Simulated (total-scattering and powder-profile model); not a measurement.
# Pair distribution function of CdPS₃

CdPS₃ (space group C2/m, No. 12), with a = 6.254 Å, b = 10.831 Å, c = 7.085 Å and β = 106.5° (computed by DFT). The reduced pair distribution function G(r) below was computed from this structure for neutrons, with data up to Q = 25 Å⁻¹.

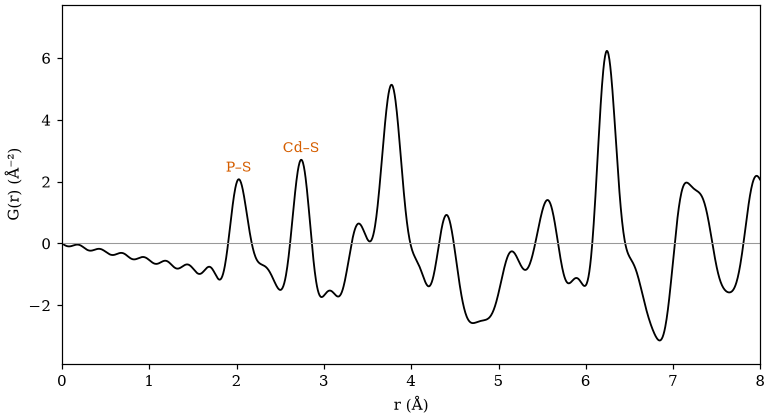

The first peak, at 2.02 Å, comes from P–S pairs: in the structure P has three S neighbours at 2.03 Å. P–P pairs at 2.24 Å lie under the same peak or beside it. Next come Cd–S pairs at 2.74 Å. Below the first distance there are no pairs, so G(r) falls along −4πρ₀r, here with ρ₀ = 0.043 atoms/Å³; the ripples on that line and between the peaks come from the cut at Q = 25 Å⁻¹.
